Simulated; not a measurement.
**Run report: HgH₈, single-point calculation**

The run: single-point calculation of HgH₈ (Cm, 9 atoms in the cell). Method and program: DFT PBE, scalar-relativistic, plane waves, PAW, no spin polarisation.

The structure was made by a generator, so it may or may not be a known phase. Figures and captions count atoms from 1; the log counts them from 0 in places.

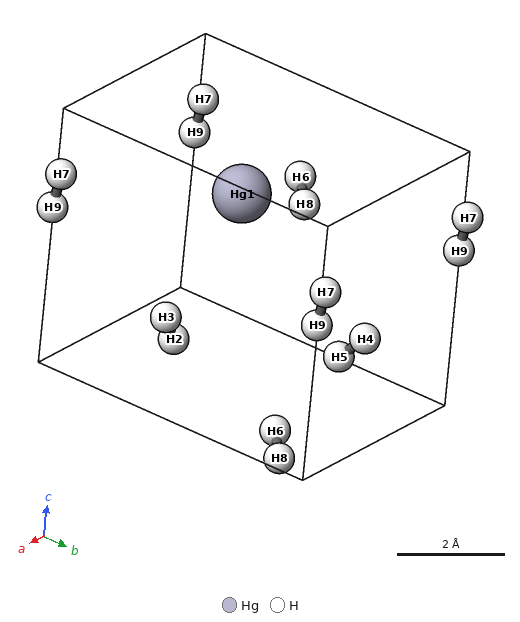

The structure (ball-and-stick view of the cell of the calculation, seen slightly off an axis; atoms are numbered from 1 in the order of the input).

**Key numbers**

| quantity | value |
| --- | --- |
| outcome | converged |
| space group (tolerance 0.01 Å) | Cm (8) |
| electrons treated | 28 |
| free energy | −13940.3516 eV |
| Fermi energy | −1.525 eV |
| gap on the k-point mesh | 4.55 eV |
| gap on the band path | 4.55 eV |
| hardware | 1 thread of AMD EPYC (Zen 3), 24 GiB of memory available, shared host |
| wall time | 38 s |
| peak memory | 0.48 GiB |

Spin–orbit coupling is left out, which matters for Hg.

**The input**
```yaml
crystal:
  lattice:
    - [5.8485014302, -3.9422960716, 0.5115707309]
    - [5.8485014302, 3.9422960716, 0.5115707309]
    - [-1.8995446664, 0.0, 4.3916090436]
  atoms:
    - { symbol: Hg, position: [0.3684005791, 0.3684005791, 0.6491701104] }
    - { symbol: H, position: [0.7817851128, 0.3753431124, 0.2016868063] }
    - { symbol: H, position: [0.8740288671, 0.3843290491, 0.3187138592] }
    - { symbol: H, position: [0.3843290491, 0.8740288671, 0.3187138592] }
    - { symbol: H, position: [0.3753431124, 0.7817851128, 0.2016868063] }
    - { symbol: H, position: [0.7701713917, 0.7701713917, 1.0218588872] }
    - { symbol: H, position: [0.0293224492, 0.0293224492, 0.7629248447] }
    - { symbol: H, position: [0.8182344866, 0.8182344866, 0.9490691659] }
    - { symbol: H, position: [-0.0087570079, -0.0087570079, 0.6039536107] }
basis:
  ecutwfc: 420
kpoints:
  mp_grid: { grid: [4, 4, 6] }
  band_path: { path: [VBM, CBM], npoints: 2 }
hamiltonian:
  xc: pbe
scf:
  occupations: { method: gaussian, width: 0.02 }
output:
  forces: false
  stress: false
  eigenvalues: true
checkpoint:
  read: start.run
  write: ck
  compress: false
  write_wavefunctions: false
  write_every: 100000
```

Run as:
```bash
dft run input.yaml --threads 1 --pin off --max-ram 2560MiB --backend cpu --events-out ev --progress --plain --runs-dir out
```

**What the program printed**
```
Warning: checkpoint.read: basis.xc_grid differs: saved 2, current 1 (points along each axis for each point of the dense box; where the key is left out runs that use forces, runs that use the stress, dielectric runs by a finite field, finite-displacement phonons, runs of phonons.displacement_patterns under a GGA or a meta-GGA, phonons by method: dfpt, dielectric runs by the response, runs on support functions, runs on PAW files under a meta-GGA or a hybrid on one, runs at kind: all_electron or under a hybrid on a GGA, runs under a text's formulas of a gradient, and runs on PAW files that evaluate rPW86 or Becke's exchange or LYP's correlation can take a finer level, which can go by the root key accuracy; a number is taken as typed: the saved number, typed, holds this deck to the state's level, where the deck is accepted there); the SCF iterates at this deck's level from the saved density; a trajectory continued from that state goes on on another energy surface; basis.xc_grid: 2, typed and accepted, keeps it on the saved one
Engine: dft, x86_64-unknown-linux-gnu
Pseudopotentials: kind: paw
Pseudopotential: Hg, paw, valence charge 20, recommended cutoff 420 eV (normal), Hg.paw
Pseudopotential: H, paw, valence charge 1, recommended cutoff 420 eV (normal), H.paw
Functional definition: PBE
  parameter kappa = 0.804
  parameter beta = 0.06672455060314922
  exchange = pbe_x(kappa = kappa, mu = beta*pi^2/3)
  correlation = pbe_c(beta = beta)
Crystal: 9 atoms, lattice volume = 210.172 Å³
Basis set: ecut = 420 eV, 4101 PW (Γ)
Bands: 23, of which v1, the nominal top of the filled ones, is band 14 counted from 1 (13 counted from 0)
Symmetry: 2 space group operations
Space group: Cm (ITA 8), of the structure as read, at distance tolerance 5.9e-5 Å
k-points: 34 of 96 (time reversal used)
Non-local potential: Hg, projectors of the file, l = 0: 3, l = 1: 2, l = 2: 2, l = 3: 1
Non-local potential: H, projectors of the file, l = 0: 2, l = 1: 1
PAW form: soft (Blöchl's): semilocal exchange-correlation on the pseudo side does not see the compensation charge
PAW one-centre angular grid: Hg, 590 points (default); XC on 64 Gauss nodes
PAW one-centre angular grid: H, 110 points (default); XC on 64 Gauss nodes
Initial density: read from a saved state, or passed on in memory by an earlier SCF of this step, an earlier step, the calling program or the single point that the run made first
Initial wavefunctions: pseudopotential atomic-orbital guess
Functional: x = pbe(κ = 0.804, μ = 0.2195149727645171), c = pbe(β = 0.06672455060314922)
iter 1 solved again at ethr=5.70e-8 eV; its pass at ethr=3.10e-3 eV (dr2=1.60e-5 eV) is discarded
SCF iter   1: F=—  HF=-13940.351637 eV  |F-HF|=—  |Δ(HF+E_count)|=         —  Δρ=2.24e-6  dr2=1.29e-8  ethr=5.70e-8  ⟨swp⟩=3.0  Hψ=6427  notcnv=0
preconditioner: auto → Resta (q_TF=auto, 1.950 Å⁻¹)  ε∞=2.2  [insulator: Δε(μ)=4.551 eV  Ē_g=10.617 eV  σ=0.020 eV  W_gap=1.00  n_scr=24 (ndim 8)  ℏωp=11.5 eV  f_vac=0.350  D(μ)=0.00/eV (n_scr^D=0)  ε∞_Penn≈2.2]
SCF iter   2: F=-13940.351637 eV  HF=-13940.351637 eV  |F-HF|=3.95e-9  |Δ(HF+E_count)|=   9.62e-9  Δρ=1.05e-6  dr2=2.59e-9  ethr=4.61e-11  ⟨swp⟩=5.3  Hψ=2625  notcnv=0
SCF 1 converged in 2 iterations: F = -13940.351637 eV  dr2 = 2.59e-9
  greatest PAW one-centre occupation: 1.000 electrons in one spin orbital (limit 2), on the Hg atom at site 0 (counted from 0), in its partial waves of l = 0
NSCF: frozen V_eff on 68 k-points
NSCF: frozen V_eff on 68 k-points
NSCF: frozen V_eff on 68 k-points
NSCF: frozen V_eff on 68 k-points
NSCF: frozen V_eff on 31 k-points
NSCF: frozen V_eff on 5 k-points
NSCF: frozen V_eff on 5 k-points
NSCF: frozen V_eff on 5 k-points
NSCF: frozen V_eff on 5 k-points
NSCF: frozen V_eff on 3 k-points
SCF converged after 2 iterations
Free energy (F): -13940.351637 eV
Harris-Foulkes:  -13940.351637 eV  (|F-HF|=3.95e-9)
Internal energy: -13940.351637 eV  (E = F + TS)
E sigma→0 (E₀):  -13940.351637 eV
Fermi energy:    -1.524819 eV
--- Per-component energies (eV) ---
  E_band       = -752.492266
  E_kinetic    = 712.768249
  E_local      = -5111.556566  (includes V_loc(G=0)·N_el)
  E_nonlocal   = 86.720053
  E_hartree    = 2181.568543
  E_xc         = -289.933312
  E_vxc        = -351.148448  (∫ρ·V_xc dr)
  E_paw        = -9951.323127  (= ΣΔE_a)
  E_vpaw       = -452.403730  (= ΣTr[D̂ρ^β])
  E_aug_tail   = -0.009213  (compensation charges beyond the density's cutoff)
  E_ewald      = -1568.586263
  E_smearing   = -0.000000  (= −TS)
  E_closure    = -0.000000  (closes the sum)
  Σ components = -13940.351637   (vs F -13940.351637, Δ=0.00e0)
--- Band table (eV; the first three rows and the last of 34) ---
  k-point 0: bands = ["-115.2442", "-63.7034", "-63.6987", "-63.6967", "-8.1316", "-7.5641", "-7.3957", "-7.3025", "-7.1607", "-7.1213", "-7.1155", "-7.0962", "-7.0510", "-4.0878", "1.1587", "1.2050", "3.4741", "3.6094", "4.3564", "4.9627", "5.1264", "5.3490", "5.6445"]
  k-point 1: bands = ["-115.2442", "-63.7034", "-63.6987", "-63.6967", "-8.0657", "-7.5432", "-7.4093", "-7.3254", "-7.1441", "-7.1243", "-7.1215", "-7.1022", "-7.0664", "-4.0468", "1.3672", "1.4015", "2.5749", "3.3331", "3.8735", "4.4973", "4.5962", "5.8475", "6.1835"]
  k-point 2: bands = ["-115.2442", "-63.7034", "-63.6987", "-63.6967", "-7.8954", "-7.4966", "-7.4621", "-7.3829", "-7.1350", "-7.1330", "-7.1203", "-7.1049", "-7.1003", "-3.9480", "1.4544", "1.9179", "1.9236", "2.9006", "3.5804", "3.8630", "3.8723", "5.0015", "5.4802"]
  k-point 33: bands = ["-115.2442", "-63.7034", "-63.6987", "-63.6967", "-7.7290", "-7.5540", "-7.5278", "-7.4703", "-7.1308", "-7.1209", "-7.1141", "-7.0759", "-7.0637", "-3.8005", "0.7508", "1.4515", "1.6616", "2.6595", "3.4119", "4.7007", "5.4304", "5.4385", "5.8685"]
```

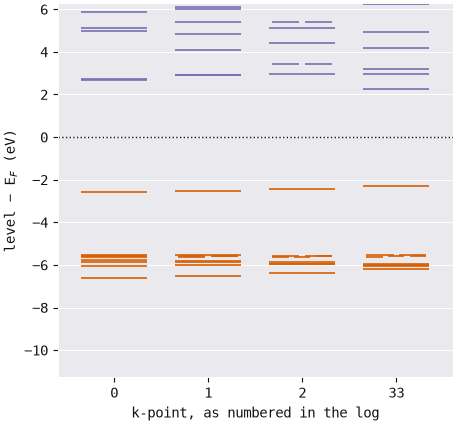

Kohn–Sham levels near the Fermi level (dotted) at the few k-points that the log prints; levels within 0.02 eV of each other stand side by side. Among these points the highest filled and lowest empty levels are 4.55 eV apart, which is the gap on the mesh.
